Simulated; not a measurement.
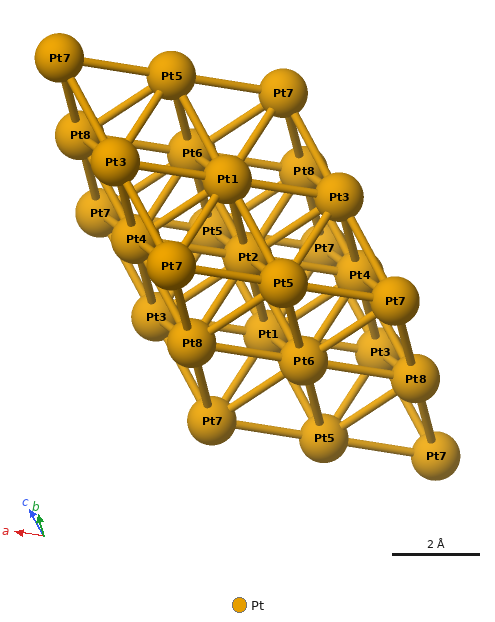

*The structure (ball-and-stick view of the cell of the calculation, seen at an oblique angle; atoms are numbered from 1 in the order of the input).*

Near neighbours in the crystal (not all of them lie inside the picture): Pt has 12 Pt at 2.79 Å.

Single-point calculation of Pt

- system: Pt (Fm-3m, 8 atoms in the cell)
- method: DFT r2SCAN, scalar-relativistic, plane waves, PAW, no spin polarisation

The structure derives from an entry of the Crystallography Open Database. It belongs to a series of runs on one base structure; here: the relaxed cell repeated 8 times. Figures and captions count atoms from 1; the log counts them from 0 in places.

**The input**
```yaml
crystal:
  lattice:
    - [0.0, 3.9402207623, -3.9402207623]
    - [3.9402207623, 3.9402207623, 0.0]
    - [3.9402207623, 0.0, -3.9402207623]
  atoms:
    - { symbol: Pt, position: [0.5, 0.0, 0.5] }
    - { symbol: Pt, position: [0.5, 0.5, 0.5] }
    - { symbol: Pt, position: [0.0, 0.0, 0.5] }
    - { symbol: Pt, position: [0.0, 0.5, 0.5] }
    - { symbol: Pt, position: [0.5, 0.0, 0.0] }
    - { symbol: Pt, position: [0.5, 0.5, 0.0] }
    - { symbol: Pt, position: [0.0, 0.0, 0.0] }
    - { symbol: Pt, position: [0.0, 0.5, 0.0] }
basis:
  ecutwfc: 500
kpoints:
  mp_grid: { grid: [14, 14, 14] }
hamiltonian:
  xc: r2scan
scf:
  occupations: { method: gaussian, width: 0.15 }
output:
  forces: true
  stress: true
  eigenvalues: true
  write_density: true
  write_potential: true
  elf: true
  volumetric_format: npy
```

Machine: 1 thread of Arm Neoverse V2, 24 GiB of memory available, shared host.

Command:
```bash
dft run input.yaml --threads 1 --pin off --max-ram 2560MiB --backend cpu --events-out ev --progress --plain --runs-dir out
```

**The program's output**
```
Engine: dft, aarch64-unknown-linux-gnu
Pseudopotentials: kind: paw
Pseudopotential: Pt, paw, valence charge 18, recommended cutoff 500 eV (meta_gga), Pt.paw
Functional definition: r2SCAN
  parameter k0 = 0.174
  parameter k1 = 0.065
  parameter a1 = 4.9479
  exchange = r2scan_x(k0 = k0, k1 = k1, a1 = a1)
  correlation = r2scan_c
Crystal: 8 atoms, lattice volume = 122.347 Å³
Basis set: ecut = 500 eV, 3119 PW (Γ), exchange–correlation on 180×180×180 points (64 copies of the dense FFT grid, shifted against one another)
Bands: 87, of which v1, the nominal top of the filled ones, is band 72 counted from 1 (71 counted from 0)
Symmetry: 384 space group operations
Space group: Fm-3m (ITA 225), of the structure as read, at distance tolerance 5.0e-5 Å
k-points: 104 of 2744
Non-local potential: Pt, projectors of the file, l = 0: 3, l = 1: 2, l = 2: 2, l = 3: 1
PAW form: soft (Blöchl's): semilocal exchange-correlation on the pseudo side does not see the compensation charge
PAW frozen core: Pt, regenerated for the run's functional (the file was generated under x = pbe(κ = 0.804, μ = 0.2195149727645171), c = pbe(β = 0.06672455060314922))
PAW one-centre angular grid: Pt, 590 points (default); XC on 160 Gauss nodes
Initial density: superposition of atomic densities (neutral atoms: chi_scale 0, normalization atom), corrected by the library's trained network
Initial wavefunctions: pseudopotential atomic-orbital guess
Functional: x = r2scan, c = r2scan; τ floored in thin density (d = 2e-4 eV/Å³)
SCF iter   1: F=—  HF=-100294.343409 eV  |F-HF|=—  |Δ(HF+E_count)|=         —  Δρ=1.38e-2  dr2=1.79e-1  dr2_τ=8.93e-2  ethr=1.77e-3  ⟨swp⟩=5.1  Hψ=30678  notcnv=0  defer=156
preconditioner: auto → Kerker (q_TF=auto, 2.803 Å⁻¹)  [metal: Δε(μ)=0.004 eV  Ē_g=9.159 eV  σ=0.150 eV  W_gap=0.02  n_scr=58 (ndim 8)  ℏωp=30.0 eV  f_vac=0.000  D(μ)=14.48/eV (n_scr^D=180)]
SCF iter   2: F=—  HF=-100294.375100 eV  |F-HF|=—  |Δ(HF+E_count)|=   3.17e-2  Δρ=6.51e-3  dr2=3.30e-2  dr2_τ=5.41e-3  ethr=1.25e-4  ⟨swp⟩=2.0  Hψ=14015  notcnv=0  defer=173
SCF iter   3: F=—  HF=-100294.377628 eV  |F-HF|=—  |Δ(HF+E_count)|=   2.53e-3  Δρ=1.74e-3  dr2=2.22e-3  dr2_τ=9.83e-5  ethr=2.29e-5  ⟨swp⟩=2.0  Hψ=12207  notcnv=0  defer=173
SCF iter   4: F=—  HF=-100294.378695 eV  |F-HF|=—  |Δ(HF+E_count)|=   1.07e-3  Δρ=4.08e-4  dr2=1.31e-4  dr2_τ=1.11e-5  ethr=1.54e-6  ⟨swp⟩=2.0  Hψ=12520  notcnv=0  defer=173
SCF iter   5: F=—  HF=-100294.378881 eV  |F-HF|=—  |Δ(HF+E_count)|=   1.86e-4  Δρ=1.23e-4  dr2=1.68e-5  dr2_τ=1.06e-6  ethr=9.12e-8  ⟨swp⟩=2.5  Hψ=16324  notcnv=0  defer=173
SCF iter   6: F=—  HF=-100294.379120 eV  |F-HF|=—  |Δ(HF+E_count)|=   2.39e-4  Δρ=2.35e-5  dr2=5.43e-7  dr2_τ=1.35e-7  ethr=1.17e-8  ⟨swp⟩=2.0  Hψ=12570  notcnv=0  defer=173
SCF iter   7: F=-100294.379120 eV  HF=-100294.379120 eV  |F-HF|=1.31e-10  |Δ(HF+E_count)|=   2.68e-7  Δρ=9.09e-6  dr2=8.89e-8  dr2_τ=3.02e-9  ethr=6.94e-11  ⟨swp⟩=11.6  Hψ=56738  notcnv=0
SCF 1 converged in 7 iterations: F = -100294.379120 eV  dr2 = 8.89e-8
  greatest PAW one-centre occupation: 1.000 electrons in one spin orbital (limit 2), on the Pt atom at site 7 (counted from 0), in its partial waves of l = 0
```

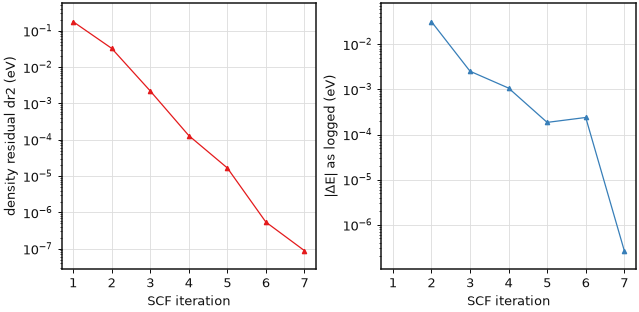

*Convergence of the self-consistent field: density residual dr2 and size of the energy change against the SCF iteration.*

The residual falls at every step.

```
SCF converged after 7 iterations
Free energy (F): -100294.379120 eV
Harris-Foulkes:  -100294.379120 eV  (|F-HF|=1.31e-10)
Internal energy: -100294.217284 eV  (E = F + TS)
E sigma→0 (E₀):  -100294.298202 eV
Entropy (-TS):   -0.161836 eV (-20.230 meV/atom)
Fermi energy:    22.700491 eV
--- Per-component energies (eV) ---
  E_band       = -1228.586109
  E_kinetic    = 5103.244737
  E_local      = -11874.085584  (includes V_loc(G=0)·N_el)
  E_nonlocal   = 1616.336630
  E_hartree    = 4417.847943
  E_xc         = -2001.567126
  E_vxc        = -2701.159321  (∫ρ·V_xc dr)
  E_paw        = -75839.008743  (= ΣΔE_a)
  E_vpaw       = -2381.196264  (= ΣTr[D̂ρ^β])
  E_aug_tail   = 0.001214  (compensation charges beyond the density's cutoff)
  E_vtau       = 172.544663  (kinetic-family band-sum trace: ∫τ·v_τ [+ j·A + Jᵃ·Aᵃ] dr)
  E_ewald      = -21715.134398
  E_core_change = -1.851956  (= ΣΔE_core)
  E_smearing   = -0.161836  (= −TS)
  E_closure    = 0.000000  (closes the sum)
  Σ components = -100294.379120   (vs F -100294.379120, Δ=0.00e0)
--- Forces (eV/Å), atoms counted from 1 ---
  atom   1  Pt     0.00000000    -0.00000000    -0.00000000
  atom   2  Pt     0.00000000    -0.00000000    -0.00000000
  atom   3  Pt     0.00000000    -0.00000000    -0.00000000
  atom   4  Pt     0.00000000     0.00000000    -0.00000000
  atom   5  Pt     0.00000000    -0.00000000     0.00000000
  atom   6  Pt     0.00000000    -0.00000000     0.00000000
  atom   7  Pt     0.00000000    -0.00000000    -0.00000000
  atom   8  Pt     0.00000000     0.00000000     0.00000000
  max |Σ_I F_I| component: 4.44e-28 eV/Å
--- Stress (GPa, compression-positive) ---
        0.068473       0.000000       0.000000
        0.000000       0.068473      -0.000000
       -0.000000      -0.000000       0.068473
  P = ⅓ Tr σ = 0.0685 GPa (0.685 kbar)
--- Band table (eV; the first three rows and the last of 104) ---
  k-point 0: bands = ["-77.8005", "-77.7651", "-77.7651", "-77.7651", "-77.7651", "-77.7534", "-77.7534", "-77.7534", "-31.6680", "-31.6680", "-31.6680", "-31.6680", "-31.6431", "-31.6431", "-31.6431", "-31.3665", "-31.3665", "-31.3665", "-31.3665", "-31.3665", "-31.3665", "-31.2543", "-31.2543", "-31.2543", "-31.2543", "-31.2543", "-31.2543", "-31.2543", "-31.2543", "-31.1836", "-31.1836", "-31.1836", "12.3877", "15.2815", "15.2815", "15.2815", "15.2815", "15.5614", "15.5614", "15.5614", "15.9867", "15.9867", "15.9867", "18.7712", "18.7712", "18.7712", "18.7712", "18.7712", "18.7712", "18.7712", "18.7712", "18.8678", "18.8678", "18.8678", "20.9829", "20.9829", "22.4800", "22.4800", "22.4800", "22.4800", "22.6411", "22.6411", "22.6411", "22.7248", "22.7248", "22.7248", "22.7248", "22.7248", "22.7248", "22.7248", "22.7248", "23.2130", "23.2130", "23.2130", "23.2130", "23.2130", "23.2130", "24.6943", "24.6943", "24.6943", "28.7749", "28.7749", "28.7749", "28.7749", "31.9232", "31.9232", "31.9232"]
  k-point 1: bands = ["-77.8001", "-77.7656", "-77.7650", "-77.7650", "-77.7650", "-77.7536", "-77.7536", "-77.7536", "-31.6654", "-31.6654", "-31.6654", "-31.6620", "-31.6400", "-31.6400", "-31.6400", "-31.3686", "-31.3686", "-31.3686", "-31.3651", "-31.3651", "-31.3651", "-31.2581", "-31.2581", "-31.2581", "-31.2557", "-31.2557", "-31.2557", "-31.2534", "-31.2534", "-31.1898", "-31.1845", "-31.1845", "12.4411", "15.2833", "15.3242", "15.3242", "15.3242", "15.5942", "15.5942", "15.5942", "16.0163", "16.0163", "16.0163", "18.7378", "18.7378", "18.7378", "18.7855", "18.7855", "18.8085", "18.8085", "18.8085", "18.8441", "18.8892", "18.8892", "20.9710", "20.9710", "21.8866", "21.8866", "21.8866", "22.2100", "22.5949", "22.5949", "22.5949", "22.6753", "22.6753", "22.7279", "22.7279", "22.7279", "22.9107", "22.9107", "22.9107", "23.1778", "23.1778", "23.1778", "23.3042", "23.3042", "23.3042", "24.9045", "24.9045", "24.9045", "28.8008", "28.8008", "28.8008", "29.1238", "31.9668", "31.9668", "31.9668"]
  k-point 2: bands = ["-77.7988", "-77.7669", "-77.7645", "-77.7645", "-77.7645", "-77.7540", "-77.7540", "-77.7540", "-31.6579", "-31.6579", "-31.6579", "-31.6445", "-31.6313", "-31.6313", "-31.6313", "-31.3745", "-31.3745", "-31.3745", "-31.3610", "-31.3610", "-31.3610", "-31.2692", "-31.2692", "-31.2692", "-31.2599", "-31.2599", "-31.2599", "-31.2508", "-31.2508", "-31.2081", "-31.1871", "-31.1871", "12.5993", "15.2842", "15.4492", "15.4492", "15.4492", "15.6885", "15.6885", "15.6885", "16.1068", "16.1068", "16.1068", "18.6424", "18.6424", "18.6424", "18.7772", "18.8273", "18.8273", "18.9200", "18.9200", "18.9200", "18.9503", "18.9503", "20.9393", "20.9393", "21.1915", "21.1915", "21.1915", "21.5479", "22.2753", "22.2753", "22.2753", "22.4398", "22.4398", "22.4398", "22.5327", "22.5327", "22.7370", "22.7370", "22.7370", "23.1008", "23.1008", "23.1008", "23.9548", "23.9548", "23.9548", "25.2738", "25.2738", "25.2738", "28.8827", "28.8827", "28.8827", "30.0229", "32.0500", "32.0500", "32.0500"]
  k-point 103: bands = ["-77.7744", "-77.7744", "-77.7725", "-77.7725", "-77.7578", "-77.7578", "-77.7560", "-77.7560", "-31.5378", "-31.5378", "-31.5298", "-31.5298", "-31.4823", "-31.4823", "-31.4810", "-31.4810", "-31.4629", "-31.4629", "-31.4607", "-31.4607", "-31.3268", "-31.3268", "-31.3192", "-31.3192", "-31.3049", "-31.3049", "-31.3008", "-31.3008", "-31.2542", "-31.2542", "-31.2473", "-31.2473", "15.6595", "15.6595", "15.9565", "15.9565", "17.3077", "17.3077", "17.3764", "17.3764", "17.4649", "17.4649", "17.6062", "17.6062", "17.7584", "17.7584", "17.7764", "17.7764", "18.1332", "18.1332", "18.1422", "18.1422", "18.7409", "18.7409", "18.9449", "18.9449", "20.5036", "20.5036", "20.5543", "20.5543", "20.5772", "20.5772", "20.6303", "20.6303", "20.6850", "20.6850", "20.7180", "20.7180", "22.0337", "22.0337", "22.4617", "22.4617", "22.4649", "22.4649", "22.9796", "22.9796", "26.6054", "26.6054", "27.4927", "27.4927", "32.4938", "32.4938", "32.6049", "32.6049", "32.7417", "32.7417", "33.4132"]
```

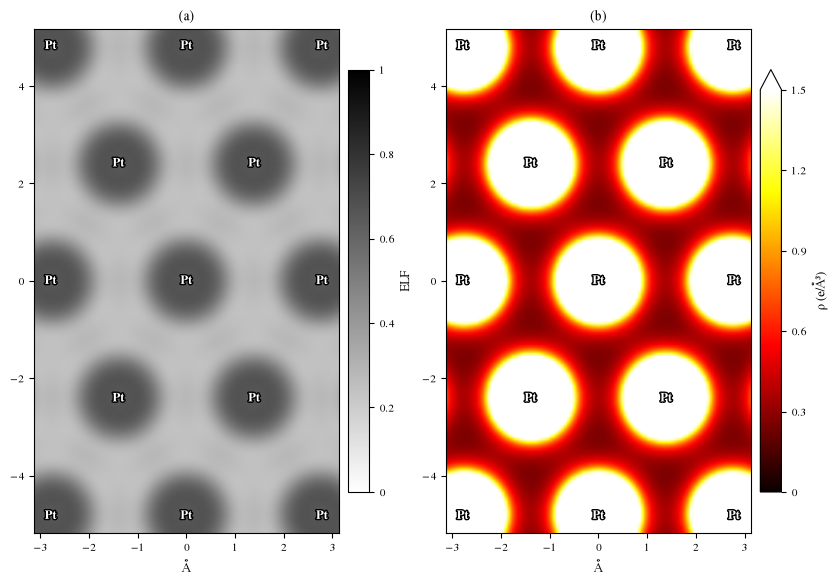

*(a) ELF; (b) valence electron density on the (100) plane of the calculation cell.*

Pt–Pt (2.79 Å): the density is about 0.36 e/Å³ at the midpoint; the ELF is about 0.30 at the midpoint; no shared electron pair. Away from the nuclei the density in this plane falls to 0.26 e/Å³ at its lowest. The strong features right at Pt lie inside the PAW spheres (semicore, d or f shells) and say nothing about bonding. The fields are those of the smooth PAW valence density.

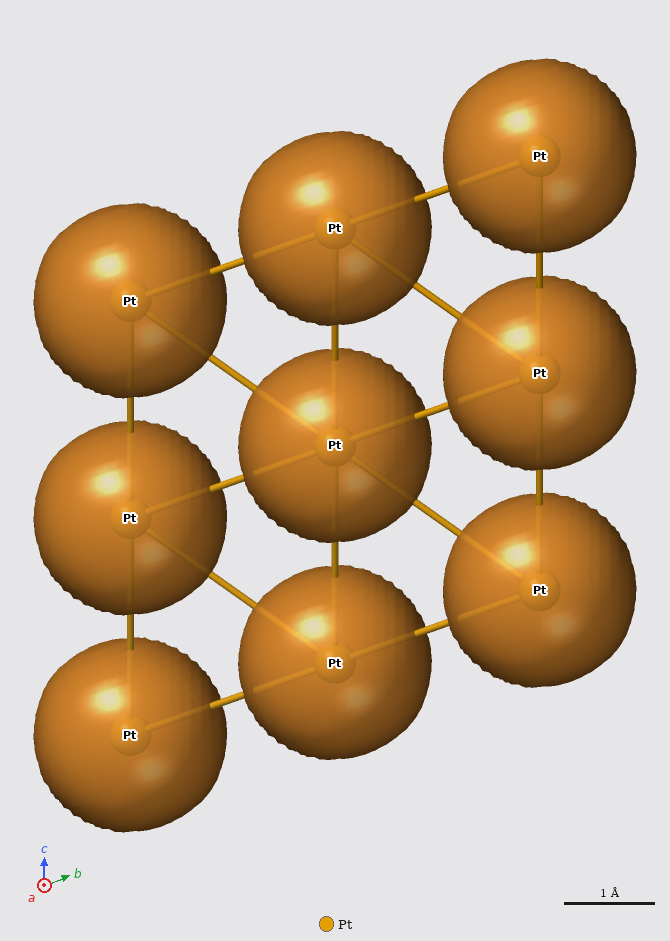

*Isosurface of the valence charge density (pseudo) at 0.6 e/Å³ (orange), seen along the a axis. Sticks mark near contacts. The outline is the calculation cell.*

At this value the density breaks into separate islands; it holds about 80 % of the electrons treated as valence (semicore included). It is pinched off along the Pt–Pt (2.79 Å) contacts. On the grid the lowest density along these lines, outside the cores, is 0.36 e/Å³ (Pt–Pt, 2.79 Å).

**Results in brief**

| quantity | value |
| --- | --- |
| outcome | converged |
| space group (tolerance 0.01 Å) | Fm-3m (225) |
| electrons treated | 144 |
| free energy | −100294.3791 eV |
| Fermi energy | 22.700 eV |
| gap on the k-point mesh | none (metallic) |
| pressure | 0.07 GPa |
| largest force (length of the vector) | under 0.001 eV/Å |
| wall time | 2.2 min |
| peak memory | 1.3 GiB |

Spin–orbit coupling is left out, which matters for Pt.
